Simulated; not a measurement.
**SbH2 (doublet): correlated methods under varied settings**

What do other methods and options give for SbH2 (doublet) at this geometry, and how long do they take?

Program: an electronic-structure code, Gaussian basis. Level of theory: the settings change from run to run. These are calculated values, not measurements.

20 further runs of the same task are left out: 7 that didn't finish, 13 set aside as unsound or not needed.

## (1) What is computed

The geometry is a PBE0/def2-TZVPD stationary point (not a proven minimum) of the parent state, kept for this charge and spin. No spin-orbit coupling is included. Elements past krypton take def2 core potentials.

3 atoms, charge 0, spin multiplicity 2.

Atoms are counted from 1 here; the program's logs count them from 0.

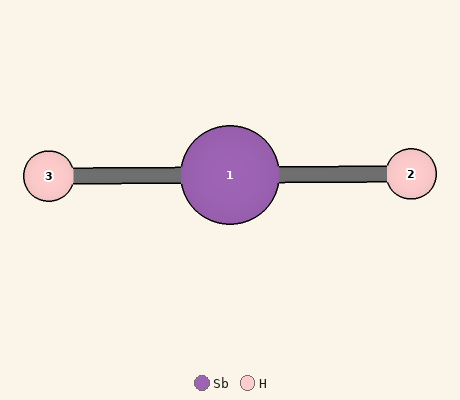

The structure; antimony purple, hydrogen pink; atoms are numbered from 1 in the order of the file.

## (2) MP2 on UHF/def2-SVP

Contents of in.yaml:

```yaml
crystal:
  periodic: [false, false, false]
  atoms:
    - {symbol: Sb, position_ang: [0.000000, 0.000000, 0.000000]}
    - {symbol: H, position_ang: [0.000000, 0.000000, -2.110900]}
    - {symbol: H, position_ang: [0.000000, 0.000000, 2.110900]}
basis:
  gaussian: {orbitals: def2-SVP, point_charges: [{charge: 1.00, position_ang: [3.938, 0.186, 0.735]}]}
magnetization: {spin_polarized: true, initial_magnetization: 1}
correlation: {method: mp2, electrons: outside_noble_gas}
scf: {lower_state_search: off}
```

Command:

```
> dft run in.yaml --threads 1 --pin off --events-out ev --progress --plain --max-ram 2393MiB
```

Standard output:

```text
Functional definition: HF
  name "HF"
  cite "Fock, Z. Phys. 61, 126 (1930) doi:10.1007/BF01340294"
  parent pbe
  exchange = exact_x
  correlation = 0
these checks for a lower state are left out or cut short: stability, starts, cluster_reference, orbital_swaps, neighbouring_geometries, increment
436 factors; integrals over basis functions are off by at most 7.4e-4 eV
mean field evaluation 1: about -6535.9178 eV, gradient 6.2e0 eV
mean field evaluation 2: about -6535.9537 eV, gradient 6.1e0 eV
mean field evaluation 4: about -6536.5520 eV, gradient 1.3e0 eV
mean field evaluation 8: about -6536.6334 eV, gradient 3.5e-1 eV
mean field evaluation 16: about -6538.6399 eV, gradient 5.9e-2 eV
mean field -6538.64766046 eV, -240.2908694673 hartree, gradient 2.0e-6 eV, S^2 1.931996; 0 other end points of the search recorded, 0 dependent functions left out
9 core orbitals not correlated: weight in the atoms' cores, before any rotation towards them, 1.000 or more for the frozen orbitals, at most 0.000 for the correlated occupied ones
reference -6538.64766046 eV, -240.2908694673 hartree; 4, 3 occupied and 23, 24 virtual orbitals, 436 factors
second order -1.71673310 eV of doubles, -0.00000000 eV of singles
Total energy: -6540.36439356 eV, -240.3539582451 hartree
Checks for a lower state left out: stability, starts, cluster_reference, orbital_swaps, neighbouring_geometries, increment
```

Run time: 0.36 s. Hardware: 1 thread of Arm Neoverse V1, shared host.

From the report: ⟨S²⟩ of the determinant 1.932 (pure doublet: 0.75). The determinant is far from a pure spin state, so its energy mixes those of several spin states (harmless only where they are near-degenerate, as at dissociation).

## (3) BCCD(T) on UHF/def2-SVPD

Contents of in.yaml:

```yaml
crystal:
  periodic: [false, false, false]
  atoms:
    - {symbol: Sb, position_ang: [0.000000, 0.000000, 0.000000]}
    - {symbol: H, position_ang: [0.000000, 0.000000, -2.110900]}
    - {symbol: H, position_ang: [0.000000, 0.000000, 2.110900]}
basis:
  gaussian: {orbitals: def2-SVPD, fitting: {mean_field: def2-universal-jkfit}}
magnetization: {spin_polarized: true, initial_magnetization: 1}
correlation: {method: bccd_t, electrons: outside_noble_gas}
output: {forces: true}
```

The command is unchanged.

Standard output, shortened:

```text
Functional definition: HF
  name "HF"
  cite "Fock, Z. Phys. 61, 126 (1930) doi:10.1007/BF01340294"
  parent pbe
[...]
254 factors; integrals over basis functions are off by at most 5.0e-1 eV
[...]
mean field -6538.91952679 eV, -240.3008603706 hartree, gradient 8.7e-7 eV, S^2 1.988846; 9 other end points of the search recorded, 0 dependent functions left out
determinant -6538.91952679 eV, -240.3008603706 hartree, with singles and doubles -6541.61195332 eV, -240.3998052207 hartree
determinant -6538.56256055 eV, -240.2877421034 hartree, with singles and doubles -6541.31406431 eV, -240.3888580016 hartree
determinant -6537.26388964 eV, -240.2400168275 hartree, with singles and doubles -6540.41848331 eV, -240.3559460067 hartree
determinant -6536.24526037 eV, -240.2025828926 hartree, with singles and doubles -6539.72847952 eV, -240.3305888353 hartree
[...]
9 core orbitals not correlated: weight in the atoms' cores, before any rotation towards them, 1.000 or more for the frozen orbitals, at most 0.000 for the correlated occupied ones
reference -6538.91952679 eV, -240.3008603706 hartree; 4, 3 occupied and 35, 36 virtual orbitals, 254 factors
second order -1.97717483 eV of doubles, -0.00000000 eV of singles
cycle   1  -2.69094349 eV  change    6.8e-4 eV  update   9.4e-3
[...]
cycle  13  -2.68710956 eV  change    4.9e-8 eV  update   7.7e-7
perturbative correction -0.09302943 eV, -0.0034187685 hartree
[...]
Total energy: -6541.69966578 eV, -240.4030285941 hartree
Atom 0 at     0.000000     0.000000     0.000000 Å, force     0.000000     0.000000     0.000000 eV/Å
Atom 1 at     0.000000     0.000000    -2.110900 Å, force    -0.000000    -0.000000     0.728584 eV/Å
Atom 2 at     0.000000     0.000000     2.110900 Å, force     0.000000     0.000000    -0.728584 eV/Å
Dipole moment:    -0.000000     0.000000    -0.000000 e Å
```

It took 5.5 s on 1 thread of Arm Neoverse V1, shared host.

From the report: ⟨S²⟩ of the determinant 1.989 (pure doublet: 0.75); correlation -2.7801 eV; largest double amplitude 0.12. The determinant is far from a pure spin state, so its energy mixes those of several spin states (harmless only where they are near-degenerate, as at dissociation).

## (4) CCSD on UHF/def2-SVP

Edit in.yaml of step 3 so:

```diff
@@ -7,5 +7,5 @@
 basis:
-  gaussian: {orbitals: def2-SVPD, fitting: {mean_field: def2-universal-jkfit}}
+  gaussian: {orbitals: def2-SVP}
 magnetization: {spin_polarized: true, initial_magnetization: 1}
-correlation: {method: bccd_t, electrons: outside_noble_gas}
+correlation: {method: ccsd, electrons: all}
 output: {forces: true}
```

The command is unchanged.

Standard output, shortened:

```text
Functional definition: HF
  name "HF"
  cite "Fock, Z. Phys. 61, 126 (1930) doi:10.1007/BF01340294"
  parent pbe
[...]
436 factors; integrals over basis functions are off by at most 7.4e-4 eV
[...]
mean field -6538.90487213 eV, -240.3003218219 hartree, gradient 4.8e-7 eV, S^2 1.989378; 9 other end points of the search recorded, 0 dependent functions left out
determinant -6538.90487213 eV, -240.3003218219 hartree, with singles and doubles -6542.35154473 eV, -240.4269847038 hartree
determinant -6538.53469489 eV, -240.2867180594 hartree, with singles and doubles -6542.03468056 eV, -240.4153401601 hartree
determinant -6537.23561025 eV, -240.2389775794 hartree, with singles and doubles -6541.10023941 eV, -240.3810000813 hartree
determinant -6536.09921027 eV, -240.1972156502 hartree, with singles and doubles -6540.19943796 eV, -240.3478962385 hartree
determinant -6535.41671983 eV, -240.1721345892 hartree, with singles and doubles -6538.44196850 eV, -240.2833104274 hartree
determinant -6538.90487213 eV, -240.3003218219 hartree, with singles and doubles -6542.35197728 eV, -240.4270005994 hartree
determinant -6538.53469489 eV, -240.2867180594 hartree, with singles and doubles -6542.06948306 eV, -240.4166191284 hartree
reference -6538.90487213 eV, -240.3003218219 hartree; 13, 12 occupied and 23, 24 virtual orbitals, 436 factors
second order -2.80346432 eV of doubles, -0.00000000 eV of singles
cycle   1  -3.44710403 eV  change    1.1e-6 eV  update   3.6e-6
[...]
cycle   3  -3.44709610 eV  change    2.9e-6 eV  update   7.1e-7
[...]
Total energy: -6542.35196823 eV, -240.4270002670 hartree
Atom 0 at     0.000000     0.000000     0.000000 Å, force     0.000000    -0.000000     0.000000 eV/Å
Atom 1 at     0.000000     0.000000    -2.110900 Å, force    -0.000000    -0.000000     0.737730 eV/Å
Atom 2 at     0.000000     0.000000     2.110900 Å, force    -0.000000    -0.000000    -0.737730 eV/Å
Dipole moment:     0.000000     0.000000    -0.000000 e Å
```

Run time: 10 s. Hardware: 1 thread of Arm Neoverse V1, shared host.

From the report: ⟨S²⟩ of the determinant 1.989 (pure doublet: 0.75); correlation -3.4471 eV; T1 0.017; largest double amplitude 0.14. The determinant is far from a pure spin state, so its energy mixes those of several spin states (harmless only where they are near-degenerate, as at dissociation).

## (5) CCSD(T) on UHF/def2-SVP

Edit in.yaml of step 4 so:

```diff
@@ -9,3 +9,2 @@
 magnetization: {spin_polarized: true, initial_magnetization: 1}
-correlation: {method: ccsd, electrons: all}
-output: {forces: true}
+correlation: {method: ccsd_t, electrons: valence}
```

Launched as before.

Standard output, shortened:

```text
Functional definition: HF
  name "HF"
  cite "Fock, Z. Phys. 61, 126 (1930) doi:10.1007/BF01340294"
  parent pbe
[...]
436 factors; integrals over basis functions are off by at most 7.4e-4 eV
[...]
mean field -6538.90487213 eV, -240.3003218219 hartree, gradient 4.8e-7 eV, S^2 1.989378; 9 other end points of the search recorded, 0 dependent functions left out
determinant -6538.90487213 eV, -240.3003218219 hartree, with singles and doubles -6541.97660908 eV, -240.4132060726 hartree
determinant -6538.53469489 eV, -240.2867180594 hartree, with singles and doubles -6541.66088748 eV, -240.4016035177 hartree
determinant -6537.23561025 eV, -240.2389775794 hartree, with singles and doubles -6540.72764018 eV, -240.3673073121 hartree
determinant -6536.09921027 eV, -240.1972156502 hartree, with singles and doubles -6539.82394870 eV, -240.3340972627 hartree
determinant -6535.41671983 eV, -240.1721345892 hartree, with singles and doubles -6538.06664792 eV, -240.2695176503 hartree
determinant -6538.90487213 eV, -240.3003218219 hartree, with singles and doubles -6541.97703178 eV, -240.4132216067 hartree
determinant -6538.53469489 eV, -240.2867180594 hartree, with singles and doubles -6541.69861328 eV, -240.4029899156 hartree
4 core orbitals not correlated: weight in the atoms' cores, before any rotation towards them, 1.000 or more for the frozen orbitals, at most 0.000 for the correlated occupied ones
reference -6538.90487213 eV, -240.3003218219 hartree; 9, 8 occupied and 23, 24 virtual orbitals, 436 factors
second order -2.40939224 eV of doubles, -0.00000000 eV of singles
cycle   1  -3.07215866 eV  change    9.9e-7 eV  update   3.6e-6
perturbative correction -0.08694191 eV, -0.0031950562 hartree
Total energy: -6542.06397270 eV, -240.4164166265 hartree
```

Run time: 6 s. Hardware: 1 thread of Arm Neoverse V1, shared host.

From the report: ⟨S²⟩ of the determinant 1.989 (pure doublet: 0.75); correlation -3.1591 eV; T1 0.021; largest double amplitude 0.14. The determinant is far from a pure spin state, so its energy mixes those of several spin states (harmless only where they are near-degenerate, as at dissociation).

## (6) CCSDT/def2-SVPD

Contents of in.yaml:

```yaml
crystal:
  periodic: [false, false, false]
  atoms:
    - {symbol: Sb, position_ang: [0.000000, 0.000000, 0.000000]}
    - {symbol: H, position_ang: [0.000000, 0.000000, -2.110900]}
    - {symbol: H, position_ang: [0.000000, 0.000000, 2.110900]}
basis:
  gaussian: {orbitals: def2-SVPD}
magnetization: {spin_polarized: false, initial_magnetization: 1}
hamiltonian: {xc: {name: r2SCAN}}
correlation: {method: ccsdt, electrons: outside_noble_gas}
```

The command is unchanged.

Standard output, shortened:

```text
Functional definition: r2SCAN
  name "r2SCAN"
  cite "Furness, Kaplan, Ning, Perdew & Sun, J. Phys. Chem. Lett. 11, 8208 (2020) doi:10.1021/acs.jpclett.0c02405"
  cite "Furness, Kaplan, Ning, Perdew & Sun, J. Phys. Chem. Lett. 11, 9248 (2020) doi:10.1021/acs.jpclett.0c03077"
  parent r2scan
[...]
976 factors; integrals over basis functions are off by at most 1.3e-7 eV
[...]
mean field -6567.21307904 eV, -241.3406292377 hartree, gradient 1.5e-6 eV, S^2 0.750000; 14 other end points of the search recorded, 0 dependent functions left out
[...]
unrestricted determinant -6538.91912762 eV, -240.3008457015 hartree, S^2 1.9889
9 core orbitals not correlated: weight in the atoms' cores, before any rotation towards them, 1.000 or more for the frozen orbitals, at most 0.000 for the correlated occupied ones
reference -6535.94850425 eV, -240.1916773061 hartree; 4, 3 occupied and 35, 36 virtual orbitals, 976 factors
second order -3.27315266 eV of doubles, -0.31003070 eV of singles
cycle   1  -4.09360767 eV  change   -5.2e-1 eV  update   1.2e-1
[...]
cycle  40  -5.61531519 eV  change   -1.3e-7 eV  update   2.2e-7
WARN: these amplitudes may be one of several solutions (largest doubles amplitude 0.74, level shift 0.00 eV)
Total energy: -6541.56381943 eV, -240.3980363330 hartree
```

Wall time 29 s (1 thread of Arm Neoverse V1, shared host).

From the report: correlation -5.6153 eV; T1 0.204; largest double amplitude 0.74. The orbitals are Kohn-Sham ones, so correlation energy and T1 don't compare with those on Hartree-Fock orbitals. The report flags that the cluster equations may have other roots.

## (7) HF/def2-mTZVP

Edit in.yaml of step 6 so:

```diff
@@ -7,5 +7,5 @@
 basis:
-  gaussian: {orbitals: def2-SVPD}
+  gaussian: {orbitals: def2-mTZVP}
 magnetization: {spin_polarized: false, initial_magnetization: 1}
-hamiltonian: {xc: {name: r2SCAN}}
-correlation: {method: ccsdt, electrons: outside_noble_gas}
+hamiltonian: {xc: hf}
+output: {orbitals: {seedname: orbitals}}
```

Launched as before.

Standard output:

```text
Functional definition: HF
  name "HF"
  cite "Fock, Z. Phys. 61, 126 (1930) doi:10.1007/BF01340294"
  parent pbe
  exchange = exact_x
  correlation = 0
486 factors; integrals over basis functions are off by at most 2.0e-4 eV
mean field evaluation 1: about -6535.4174 eV, gradient 1.1e1 eV
mean field evaluation 2: about -6535.4182 eV, gradient 1.1e1 eV
mean field evaluation 4: about -6536.1553 eV, gradient 8.3e-1 eV
mean field evaluation 8: about -6536.1573 eV, gradient 3.5e-4 eV
mean field evaluation 16: about -6536.4027 eV, gradient 7.1e-1 eV
mean field evaluation 32: about -6536.7126 eV, gradient 1.6e0 eV
mean field evaluation 64: about -6535.1146 eV, gradient 8.2e-2 eV
mean field evaluation 96: about -6536.7454 eV, gradient 3.0e-6 eV
mean field -6536.74542778 eV, -240.2209637057 hartree, gradient 3.0e-6 eV, S^2 0.750000; 5 other end points of the search recorded, 0 dependent functions left out
reference -6536.74542778 eV, -240.2209637057 hartree; 13, 12 occupied and 29, 30 virtual orbitals, 486 factors
Total energy: -6536.74542778 eV, -240.2209637057 hartree
```

Wall time 0.97 s (1 thread of Arm Neoverse V1, shared host).

## (8) CCSDT on ROHF/def2-mTZVP

Edit in.yaml of step 7 so:

```diff
@@ -9,3 +9,3 @@
 magnetization: {spin_polarized: false, initial_magnetization: 1}
-hamiltonian: {xc: hf}
-output: {orbitals: {seedname: orbitals}}
+correlation: {method: ccsdt, electrons: outside_noble_gas}
+output: {forces: true}
```

The command is unchanged.

Standard output, shortened:

```text
Functional definition: HF
  name "HF"
  cite "Fock, Z. Phys. 61, 126 (1930) doi:10.1007/BF01340294"
  parent pbe
[...]
841 factors; integrals over basis functions are off by at most 1.9e-7 eV
[...]
mean field -6536.74544831 eV, -240.2209644603 hartree, gradient 2.3e-6 eV, S^2 0.750000; 14 other end points of the search recorded, 0 dependent functions left out
[...]
determinant -6536.74544831 eV, -240.2209644603 hartree, with singles and doubles -6540.25827967 eV, -240.3500586315 hartree
determinant -6536.59581037 eV, -240.2154653673 hartree, with singles and doubles -6540.29811980 eV, -240.3515227295 hartree
determinant -6536.41769345 eV, -240.2089196913 hartree, with singles and doubles -6540.68481402 eV, -240.3657334799 hartree
determinant -6536.41769345 eV, -240.2089196913 hartree, with singles and doubles -6540.68481293 eV, -240.3657334397 hartree
[...]
9 core orbitals not correlated: weight in the atoms' cores, before any rotation towards them, 1.000 or more for the frozen orbitals, at most 0.000 for the correlated occupied ones
reference -6536.41769345 eV, -240.2089196913 hartree; 4, 3 occupied and 29, 30 virtual orbitals, 841 factors
second order -2.57058569 eV of doubles, -0.06022584 eV of singles
cycle   1  -3.26356306 eV  change   -6.3e-1 eV  update   1.5e-1
[...]
cycle  48  -5.12773808 eV  change   -9.5e-8 eV  update   1.1e-7
WARN: these amplitudes may be one of several solutions (largest doubles amplitude 0.83, level shift 0.00 eV)
[...]
WARN: the results are in doubt because the forces break the atoms' symmetry
Total energy: -6541.54543153 eV, -240.3973605900 hartree
Atom 0 at     0.000000     0.000000     0.000000 Å, force     0.000000    -0.229014    -0.000000 eV/Å
Atom 1 at     0.000000     0.000000    -2.110900 Å, force    -0.000000     0.114507     0.212447 eV/Å
Atom 2 at     0.000000     0.000000     2.110900 Å, force    -0.000000     0.114507    -0.212446 eV/Å
Dipole moment:    -0.000000     0.007295     0.000000 e Å
In doubt: the forces break the atoms' symmetry
```

Run time: 51 s. Hardware: 1 thread of Arm Neoverse V1, shared host; peak memory 0.37 GiB.

From the report: correlation -5.1277 eV; T1 0.287; largest double amplitude 0.83. The program marks this result as in doubt; its last lines say why.

## (9) CASSCF(5,6)/def2-SVPD

Edit in.yaml of step 8 so:

```diff
@@ -7,5 +7,5 @@
 basis:
-  gaussian: {orbitals: def2-mTZVP}
+  gaussian: {orbitals: def2-SVPD}
 magnetization: {spin_polarized: false, initial_magnetization: 1}
-correlation: {method: ccsdt, electrons: outside_noble_gas}
-output: {forces: true}
+correlation: {active_space: {window: {electrons: 5, orbitals: 6}}}
+accuracy: high
```

Launched as before.

Standard output, shortened:

```text
Functional definition: HF
  name "HF"
  cite "Fock, Z. Phys. 61, 126 (1930) doi:10.1007/BF01340294"
  parent pbe
[...]
1051 factors; integrals over basis functions are off by at most 2.3e-9 eV
[...]
mean field -6536.68641027 eV, -240.2187948522 hartree, gradient 9.2e-9 eV, S^2 0.750000; 14 other end points of the search recorded, 0 dependent functions left out
reference -6536.68641027 eV, -240.2187948522 hartree; 13, 12 occupied and 35, 36 virtual orbitals, 1051 factors
state -6539.41151502 eV, -240.3189406046 hartree
Total energy: -6539.41151502 eV, -240.3189406046 hartree
```

It took 7 s on 1 thread of Arm Neoverse V1, shared host.

From the report: 300 determinants; active occupations 1.88, 1.00, 1.00, 1.00, 0.12, 0.00.

## (10) NEVPT4(SD)(3,8)/def2-SVP

Edit in.yaml of step 9 so:

```diff
@@ -7,5 +7,5 @@
 basis:
-  gaussian: {orbitals: def2-SVPD}
+  gaussian: {orbitals: def2-SVP}
 magnetization: {spin_polarized: false, initial_magnetization: 1}
-correlation: {active_space: {window: {electrons: 5, orbitals: 6}}}
-accuracy: high
+correlation: {method: fic_nevpt4_sd, electrons: outside_noble_gas, active_space: {window: {electrons: 3, orbitals: 8}}}
+scf: {lower_state_search: off}
```

The command is unchanged.

Standard output, shortened:

```text
Functional definition: HF
  name "HF"
  cite "Fock, Z. Phys. 61, 126 (1930) doi:10.1007/BF01340294"
  parent pbe
[...]
436 factors; integrals over basis functions are off by at most 7.4e-4 eV
[...]
mean field -6535.99954790 eV, -240.1935531258 hartree, gradient 9.3e-6 eV, S^2 0.750000; 0 other end points of the search recorded, 0 dependent functions left out
reference -6535.99954790 eV, -240.1935531258 hartree; 13, 12 occupied and 23, 24 virtual orbitals, 436 factors
state -6538.10580428 eV, -240.2709566201 hartree
state -6538.10580428 eV, -240.2709566201 hartree; corrected -6540.91116394 eV, -240.3740516859 hartree
Total energy: -6540.91116394 eV, -240.3740516859 hartree
Checks for a lower state left out: stability, starts, cluster_reference, orbital_swaps, neighbouring_geometries, increment
```

Run time: 2.1 s. Hardware: 1 thread of Arm Neoverse V1, shared host.

From the report: 58 determinants; active occupations 1.00, 1.00, 1.00, 0.00, 0.00, 0.00, 0.00, 0.00.

## (11) The runs in one table

 † marks a result that the program doubts.

```tsv
level	correlated	functions	energy (eV)	time
MP2 on UHF/def2-SVP (beside a point charge)	outside noble gas	36	-6540.3644	0.36 s
BCCD(T) on UHF/def2-SVPD	outside noble gas	48	-6541.6997	5.5 s
CCSD on UHF/def2-SVP	all	36	-6542.3520	10 s
CCSD(T) on UHF/def2-SVP	valence	36	-6542.0640	6 s
CCSDT/def2-SVPD (on r2SCAN orbitals) †	outside noble gas	48	-6541.5638	29 s
HF/def2-mTZVP		42	-6536.7454	0.97 s
CCSDT on ROHF/def2-mTZVP †	outside noble gas	42	-6541.5454	51 s
CASSCF(5,6)/def2-SVPD		48	-6539.4115	7 s
NEVPT4(SD)(3,8)/def2-SVP	outside noble gas	36	-6540.9112	2.1 s
```

## (12) Outcome

| quantity | value |
| --- | --- |
| runs | 9 |
| quickest | MP2 on UHF/def2-SVP (beside a point charge), 0.36 s |
| slowest | CCSDT on ROHF/def2-mTZVP †, 51 s |

What this shows: Total energies in different bases, with other cores or another treatment of relativity can't be set against each other. CCSDT on ROHF/def2-mTZVP † took 142 times as long as MP2 on UHF/def2-SVP (beside a point charge); the jobs differ in more than the method.
